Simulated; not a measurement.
# SiNH4 (doublet): one geometry, many settings at distance N1–H4 along a hydrogen transfer = 1.012 Å

Aim: run SiNH4 (doublet) at one geometry under a spread of methods and options, and see what each costs and gives.

The runs use an electronic-structure code, Gaussian basis; the settings change from run to run.

8 further runs of the same task are left out: 6 that didn't finish, 2 set aside as unsound or not needed.

### 1 The system

The geometry derives from fragments relaxed apart (PBE0/def2-TZVP) and kept rigid, so it is no stationary point. A hydrogen atom is moved between rigid fragments.

6 atoms, charge 0, spin multiplicity 2.

Atoms are counted from 1 here; the program's logs count them from 0.

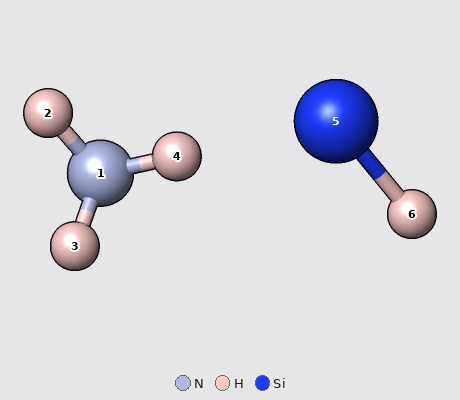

The geometry (nitrogen light blue, hydrogen pink, silicon blue); atoms are numbered from 1 in the order of the file.

### 2 NEVPT4(SD)(7,5)/STO-3G

Input file in.yaml:

```yaml
crystal:
  periodic: [false, false, false]
  atoms:
    - {symbol: N, position_ang: [-1.990202, 0.019973, -0.019236]}
    - {symbol: H, position_ang: [-2.287482, 0.987807, -0.019236]}
    - {symbol: H, position_ang: [-2.287481, -0.382326, 0.861023]}
    - {symbol: H, position_ang: [-0.977741, 0.019973, -0.019236]}
    - {symbol: Si, position_ang: [1.136798, 0.019973, -0.019236]}
    - {symbol: H, position_ang: [1.533233, -1.459540, -0.019236]}
basis:
  gaussian: {orbitals: STO-3G}
magnetization: {spin_polarized: false, initial_magnetization: 1}
correlation: {method: fic_nevpt4_sd, electrons: outside_noble_gas, active_space: {window: {electrons: 7, orbitals: 5}}}
scf: {lower_state_search: off}
```

The run is started by

```bash
$ dft run in.yaml --threads 1 --pin off --events-out ev --progress --plain --max-ram 2393MiB
```

The program printed:

```text
Functional definition: HF
  name "HF"
  cite "Fock, Z. Phys. 61, 126 (1930) doi:10.1007/BF01340294"
  parent pbe
  exchange = exact_x
  correlation = 0
these checks for a lower state are left out or cut short: stability, starts, cluster_reference, orbital_swaps, neighbouring_geometries, increment
206 factors; integrals over basis functions are off by at most 2.6e-5 eV
mean field evaluation 1: about -9291.9254 eV, gradient 1.4e1 eV
mean field evaluation 2: about -9291.9756 eV, gradient 1.4e1 eV
mean field evaluation 4: about -9292.8203 eV, gradient 6.5e-1 eV
mean field evaluation 8: about -9292.8301 eV, gradient 3.6e-2 eV
mean field -9292.83014150 eV, -341.5052087937 hartree, gradient 1.3e-6 eV, S^2 0.750000; 0 other end points of the search recorded, 0 dependent functions left out
reference -9292.83014150 eV, -341.5052087937 hartree; 13, 12 occupied and 5, 6 virtual orbitals, 206 factors
state -9293.19859990 eV, -341.5187493899 hartree
state -9293.19859990 eV, -341.5187493899 hartree; corrected -9295.43411034 eV, -341.6009028833 hartree
WARN: 1 active orbitals are nearly empty or full. The corrections depend on them more than the energy does, and are more stable in an active space without them
Total energy: -9295.43411034 eV, -341.6009028833 hartree
Checks for a lower state left out: stability, starts, cluster_reference, orbital_swaps, neighbouring_geometries, increment
```

Wall time 0.27 s (1 thread of Arm Neoverse V1, shared host).

From the report: 50 determinants; active occupations 2.00, 2.00, 1.96, 1.00, 0.04. The report marks this result as in doubt.

### 3 CCSD(T) on ROHF/cc-pVDZ

in.yaml: that of step 2 with these lines changed.

```diff
@@ -10,5 +10,6 @@
 basis:
-  gaussian: {orbitals: STO-3G}
+  gaussian: {orbitals: cc-pVDZ}
 magnetization: {spin_polarized: false, initial_magnetization: 1}
-correlation: {method: fic_nevpt4_sd, electrons: outside_noble_gas, active_space: {window: {electrons: 7, orbitals: 5}}}
+correlation: {method: ccsd_t, electrons: outside_noble_gas}
 scf: {lower_state_search: off}
+output: {forces: true}
```

The command is unchanged.

The program printed:

```text
Functional definition: HF
  name "HF"
  cite "Fock, Z. Phys. 61, 126 (1930) doi:10.1007/BF01340294"
  parent pbe
  exchange = exact_x
  correlation = 0
these checks for a lower state are left out or cut short: starts, cluster_reference, orbital_swaps, neighbouring_geometries, increment
493 factors; integrals over basis functions are off by at most 1.3e-3 eV
mean field evaluation 1: about -9401.8437 eV, gradient 3.0e1 eV
mean field evaluation 2: about -9401.8444 eV, gradient 3.0e1 eV
mean field evaluation 4: about -9404.2471 eV, gradient 2.2e0 eV
mean field evaluation 8: about -9404.2736 eV, gradient 4.6e-2 eV
mean field evaluation 16: about -9404.4705 eV, gradient 2.5e-2 eV
mean field -9404.47033777 eV, -345.6079103339 hartree, gradient 2.7e-6 eV, S^2 0.750000; 0 other end points of the search recorded, 0 dependent functions left out
6 core orbitals not correlated: weight in the atoms' cores, before any rotation towards them, 1.000 or more for the frozen orbitals, at most 0.000 for the correlated occupied ones
reference -9404.47033777 eV, -345.6079103339 hartree; 7, 6 occupied and 39, 40 virtual orbitals, 493 factors
second order -7.04936006 eV of doubles, -0.06480605 eV of singles
cycle   1  -7.83547516 eV  change   -7.2e-1 eV  update   7.0e-2
cycle   2  -8.13603621 eV  change   -3.0e-1 eV  update   2.6e-2
cycle   3  -8.16714251 eV  change   -3.1e-2 eV  update   9.6e-3
cycle   4  -8.16807099 eV  change   -9.3e-4 eV  update   3.8e-3
cycle   5  -8.16820173 eV  change   -1.3e-4 eV  update   1.6e-3
cycle   6  -8.16813027 eV  change    7.1e-5 eV  update   7.2e-4
cycle   7  -8.16787703 eV  change    2.5e-4 eV  update   4.0e-4
cycle   8  -8.16789023 eV  change   -1.3e-5 eV  update   2.9e-4
cycle   9  -8.16795846 eV  change   -6.8e-5 eV  update   2.4e-4
cycle  10  -8.16792335 eV  change    3.5e-5 eV  update   2.3e-4
cycle  11  -8.16793284 eV  change   -9.5e-6 eV  update   2.1e-4
cycle  12  -8.16791109 eV  change    2.2e-5 eV  update   1.9e-4
cycle  13  -8.16794882 eV  change   -3.8e-5 eV  update   1.7e-4
cycle  14  -8.16801917 eV  change   -7.0e-5 eV  update   1.4e-4
cycle  15  -8.16802804 eV  change   -8.9e-6 eV  update   1.1e-4
cycle  16  -8.16799804 eV  change    3.0e-5 eV  update   6.9e-5
cycle  17  -8.16798824 eV  change    9.8e-6 eV  update   3.3e-5
cycle  18  -8.16798424 eV  change    4.0e-6 eV  update   1.6e-5
cycle  19  -8.16798609 eV  change   -1.9e-6 eV  update   7.9e-6
cycle  20  -8.16798765 eV  change   -1.6e-6 eV  update   4.1e-6
cycle  21  -8.16798759 eV  change    5.9e-8 eV  update   2.3e-6
cycle  22  -8.16798728 eV  change    3.1e-7 eV  update   1.2e-6
cycle  23  -8.16798725 eV  change    2.3e-8 eV  update   6.6e-7
cycle  24  -8.16798728 eV  change   -2.8e-8 eV  update   4.8e-7
cycle  25  -8.16798733 eV  change   -4.8e-8 eV  update   4.0e-7
cycle  26  -8.16798736 eV  change   -2.7e-8 eV  update   3.5e-7
cycle  27  -8.16798732 eV  change    3.7e-8 eV  update   3.1e-7
cycle  28  -8.16798727 eV  change    4.5e-8 eV  update   2.9e-7
cycle   1  -8.16798720 eV  update   2.7e-7
cycle   2  -8.16798716 eV  change    3.8e-8 eV  update   2.5e-7
cycle   3  -8.16798715 eV  change    1.1e-8 eV  update   2.4e-7
cycle   4  -8.16798718 eV  change   -2.5e-8 eV  update   2.2e-7
cycle   5  -8.16798722 eV  change   -3.9e-8 eV  update   1.7e-7
cycle   6  -8.16798722 eV  change   -1.0e-9 eV  update   9.8e-8
perturbative correction -0.17696091 eV, -0.0065031933 hartree
the calculation of the forces begins
Total energy: -9412.81528589 eV, -345.9145815210 hartree
Atom 0 at    -1.990202     0.019973    -0.019236 Å, force    -0.800891    -0.718332    -0.800626 eV/Å
Atom 1 at    -2.287482     0.987807    -0.019236 Å, force     0.072888     0.536023     0.132048 eV/Å
Atom 2 at    -2.287481    -0.382326     0.861023 Å, force    -0.027785    -0.090858     0.540189 eV/Å
Atom 3 at    -0.977741     0.019973    -0.019236 Å, force     0.149317     0.220093     0.105710 eV/Å
Atom 4 at     1.136798     0.019973    -0.019236 Å, force     0.685232     0.199905     0.029125 eV/Å
Atom 5 at     1.533233    -1.459540    -0.019236 Å, force    -0.078761    -0.146831    -0.006447 eV/Å
Dipole moment:     0.017975     0.142424     0.255494 e Å
Checks for a lower state left out: starts, cluster_reference, orbital_swaps, neighbouring_geometries, increment
```

Wall time 12 s (1 thread of Arm Neoverse V1, shared host).

From the report: correlation -8.3449 eV; T1 0.015; largest double amplitude 0.07.

### 4 BCCD(T) on UHF/cc-pVDZ

in.yaml: that of step 3 with these lines changed.

```diff
@@ -11,5 +11,3 @@
   gaussian: {orbitals: cc-pVDZ}
-magnetization: {spin_polarized: false, initial_magnetization: 1}
-correlation: {method: ccsd_t, electrons: outside_noble_gas}
-scf: {lower_state_search: off}
-output: {forces: true}
+magnetization: {spin_polarized: true, initial_magnetization: 1}
+correlation: {method: bccd_t, electrons: outside_noble_gas}
```

Launched as before.

The program printed:

```text
Functional definition: HF
  name "HF"
  cite "Fock, Z. Phys. 61, 126 (1930) doi:10.1007/BF01340294"
  parent pbe
  exchange = exact_x
  correlation = 0
493 factors; integrals over basis functions are off by at most 1.3e-3 eV
mean field evaluation 1: about -9401.8322 eV, gradient 2.2e1 eV
mean field evaluation 2: about -9401.8330 eV, gradient 2.2e1 eV
mean field evaluation 4: about -9404.3439 eV, gradient 1.9e0 eV
mean field evaluation 8: about -9404.3985 eV, gradient 7.1e-2 eV
mean field evaluation 16: about -9404.4297 eV, gradient 1.2e0 eV
mean field evaluation 32: about -9404.3962 eV, gradient 1.8e-1 eV
mean field evaluation 64: about -9404.5854 eV, gradient 7.1e-2 eV
mean field evaluation 96: about -9404.3976 eV, gradient 9.4e-3 eV
mean field evaluation 128: about -9402.1673 eV, gradient 1.3e-3 eV
mean field evaluation 160: about -9402.1841 eV, gradient 2.7e-4 eV
mean field evaluation 192: about -9399.7832 eV, gradient 3.0e-2 eV
mean field evaluation 224: about -9404.5868 eV, gradient 1.6e-3 eV
mean field evaluation 256: about -9402.1674 eV, gradient 2.9e-3 eV
mean field evaluation 288: about -9402.1812 eV, gradient 9.4e-2 eV
mean field evaluation 320: about -9402.1708 eV, gradient 1.0e0 eV
mean field evaluation 352: about -9401.1057 eV, gradient 3.3e-4 eV
mean field -9404.58678460 eV, -345.6121896761 hartree, gradient 1.7e-6 eV, S^2 0.771452; 13 other end points of the search recorded, 0 dependent functions left out
determinant -9404.58678460 eV, -345.6121896761 hartree, with singles and doubles -9412.64036234 eV, -345.9081531991 hartree
determinant -9404.39752833 eV, -345.6052346367 hartree, with singles and doubles -9412.48183643 eV, -345.9023274796 hartree
determinant -9402.18412606 eV, -345.5238936035 hartree, with singles and doubles -9410.13057805 eV, -345.8159203278 hartree
determinant -9402.16727993 eV, -345.5232745196 hartree, with singles and doubles -9410.12853276 eV, -345.8158451647 hartree
determinant -9402.13313298 eV, -345.5220196423 hartree, with singles and doubles -9410.02722290 eV, -345.8121220960 hartree
determinant -9401.10574284 eV, -345.4842637509 hartree, with singles and doubles -9409.18997549 eV, -345.7813538211 hartree
determinant -9404.58678460 eV, -345.6121896761 hartree, with singles and doubles -9412.64146353 eV, -345.9081936671 hartree
determinant -9404.39752833 eV, -345.6052346367 hartree, with singles and doubles -9412.48172920 eV, -345.9023235389 hartree
6 core orbitals not correlated: weight in the atoms' cores, before any rotation towards them, 1.000 or more for the frozen orbitals, at most 0.000 for the correlated occupied ones
reference -9404.58678460 eV, -345.6121896761 hartree; 7, 6 occupied and 39, 40 virtual orbitals, 493 factors
second order -6.98462164 eV of doubles, -0.00000000 eV of singles
cycle   1  -8.04886204 eV  change    5.8e-3 eV  update   3.8e-3
cycle   2  -8.04708253 eV  change    1.8e-3 eV  update   1.7e-3
cycle   3  -8.04617366 eV  change    9.1e-4 eV  update   1.0e-3
cycle   4  -8.04653032 eV  change   -3.6e-4 eV  update   6.1e-4
cycle   5  -8.04666376 eV  change   -1.3e-4 eV  update   3.8e-4
cycle   6  -8.04661591 eV  change    4.8e-5 eV  update   2.4e-4
cycle   7  -8.04657368 eV  change    4.2e-5 eV  update   1.4e-4
cycle   8  -8.04657462 eV  change   -9.4e-7 eV  update   7.7e-5
cycle   9  -8.04657763 eV  change   -3.0e-6 eV  update   4.8e-5
cycle  10  -8.04657387 eV  change    3.8e-6 eV  update   3.7e-5
cycle  11  -8.04657525 eV  change   -1.4e-6 eV  update   3.2e-5
cycle  12  -8.04657438 eV  change    8.6e-7 eV  update   3.0e-5
cycle  13  -8.04657750 eV  change   -3.1e-6 eV  update   2.8e-5
cycle  14  -8.04657762 eV  change   -1.2e-7 eV  update   2.6e-5
cycle  15  -8.04658061 eV  change   -3.0e-6 eV  update   2.0e-5
cycle  16  -8.04657825 eV  change    2.4e-6 eV  update   1.2e-5
perturbative correction -0.18217042 eV, -0.0066946396 hartree
Total energy: -9412.81553327 eV, -345.9145906121 hartree
```

Wall time 13 s (1 thread of Arm Neoverse V1, shared host).

From the report: ⟨S²⟩ of the determinant 0.771 (pure doublet: 0.75); correlation -8.2287 eV; largest double amplitude 0.07.

### 5 CCSD on ROHF/6-31G*

in.yaml: that of step 4 with these lines changed.

```diff
@@ -10,4 +10,4 @@
 basis:
-  gaussian: {orbitals: cc-pVDZ}
-magnetization: {spin_polarized: true, initial_magnetization: 1}
-correlation: {method: bccd_t, electrons: outside_noble_gas}
+  gaussian: {orbitals: "6-31G*"}
+magnetization: {spin_polarized: false, initial_magnetization: 1}
+correlation: {method: ccsd, electrons: valence}
```

Same command.

The program printed:

```text
Functional definition: HF
  name "HF"
  cite "Fock, Z. Phys. 61, 126 (1930) doi:10.1007/BF01340294"
  parent pbe
  exchange = exact_x
  correlation = 0
429 factors; integrals over basis functions are off by at most 9.8e-4 eV
mean field evaluation 1: about -9401.2733 eV, gradient 2.9e1 eV
mean field evaluation 2: about -9401.2881 eV, gradient 2.9e1 eV
mean field evaluation 4: about -9403.4200 eV, gradient 2.1e0 eV
mean field evaluation 8: about -9403.4428 eV, gradient 8.8e-2 eV
mean field evaluation 16: about -9403.4417 eV, gradient 1.4e-2 eV
mean field evaluation 32: about -9403.4431 eV, gradient 4.8e-2 eV
mean field evaluation 64: about -9403.6348 eV, gradient 1.0e-1 eV
mean field evaluation 96: about -9403.4364 eV, gradient 7.9e-1 eV
mean field evaluation 128: about -9403.6391 eV, gradient 5.4e-2 eV
mean field evaluation 160: about -9399.9869 eV, gradient 2.3e-3 eV
mean field evaluation 192: about -9403.6395 eV, gradient 2.6e-2 eV
mean field -9403.63954749 eV, -345.5773793545 hartree, gradient 3.2e-6 eV, S^2 0.750000; 7 other end points of the search recorded, 0 dependent functions left out
mean field evaluation 224: about -9403.7368 eV, gradient 2.5e-2 eV
mean field evaluation 256: about -9403.7361 eV, gradient 5.2e-2 eV
determinant -9403.63954749 eV, -345.5773793545 hartree, with singles and doubles -9410.90738733 eV, -345.8444675423 hartree
determinant -9403.44163713 eV, -345.5701062829 hartree, with singles and doubles -9410.74928050 eV, -345.8386572232 hartree
determinant -9403.63954749 eV, -345.5773793545 hartree, with singles and doubles -9410.90719926 eV, -345.8444606309 hartree
determinant -9403.44163713 eV, -345.5701062829 hartree, with singles and doubles -9410.74895925 eV, -345.8386454177 hartree
6 core orbitals not correlated: weight in the atoms' cores, before any rotation towards them, 1.000 or more for the frozen orbitals, at most 0.000 for the correlated occupied ones
reference -9403.63954749 eV, -345.5773793545 hartree; 7, 6 occupied and 29, 30 virtual orbitals, 429 factors
second order -6.24909710 eV of doubles, -0.05623120 eV of singles
cycle   1  -7.26765470 eV  change   -2.9e-6 eV  update   5.1e-6
Total energy: -9410.90720219 eV, -345.8444607384 hartree
```

It took 2.7 s on 1 thread of Arm Neoverse V1, shared host.

From the report: correlation -7.2677 eV; T1 0.015; largest double amplitude 0.07.

### 6 All runs side by side

Where basis and cores are those of an earlier UCCSDT(Q)/cc-pVDZ run (-9412.8517 eV), and the state is the same kind, the miss against it is given. † marks a result that the program doubts.

| level | correlated | functions | energy (eV) | from UCCSDT(Q) (meV) | time |
| --- | --- | --- | --- | --- | --- |
| NEVPT4(SD)(7,5)/STO-3G † | outside noble gas | 18 | -9295.4341 |  | 0.27 s |
| CCSD(T) on ROHF/cc-pVDZ | outside noble gas | 52 | -9412.8153 | 36.4 | 12 s |
| BCCD(T) on UHF/cc-pVDZ | outside noble gas | 52 | -9412.8155 | 36.1 | 13 s |
| CCSD on ROHF/6-31G* | valence | 42 | -9410.9072 |  | 2.7 s |

### 7 Outcome

| quantity | value |
| --- | --- |
| runs | 4 |
| quickest | NEVPT4(SD)(7,5)/STO-3G †, 0.27 s |
| slowest | BCCD(T) on UHF/cc-pVDZ, 13 s |

Total energies in different bases, with other cores or another treatment of relativity can't be set against each other. BCCD(T) on UHF/cc-pVDZ took 46 times as long as NEVPT4(SD)(7,5)/STO-3G †; the jobs differ in more than the method. Among the correlated runs with a miss given, it spans +36 to +36 meV.
